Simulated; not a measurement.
# Electronic density of states of GeSb₂Te₄

GeSb₂Te₄, trigonal, space group R3̄m (No. 166), with a = 4.319 Å and c = 39.684 Å. A PBE calculation by the program (a plane-wave cutoff of 420 eV and 10 × 10 × 10 k-points); the density of states was taken on 16 × 16 × 16 k-points. Zero is the Fermi level.

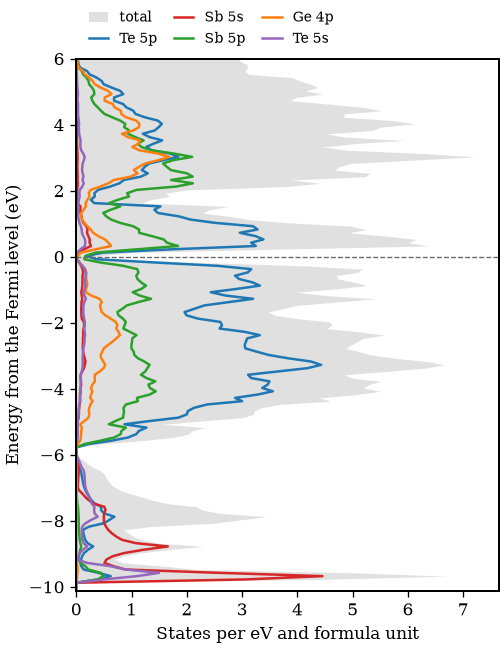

At the Fermi level lie 0.42 states per eV and formula unit, a mix of Te 5p (54 %) and Sb 5p (28 %). The Fermi level lies at a dip of the curve, which within 1.5 eV rises to 5.4 below and 6.4 above. The tallest filled peak in the plot stands near −9.7 eV and is a mix of Sb 5s (60 %) and Te 5s (22 %).

By the usual oxidation states every shell is full or empty here, so PBE may have closed a gap that the real material has. The run has no spin–orbit coupling, which matters for Te and Sb.

Measured cost: 2.7 min on 4 threads of Arm Neoverse V1, shared host (SCF, bands and DOS, PBE, GeSb2Te4, 7 atoms, k-mesh 10×10×10, cutoff 420 eV, dense mesh 16×16×16).
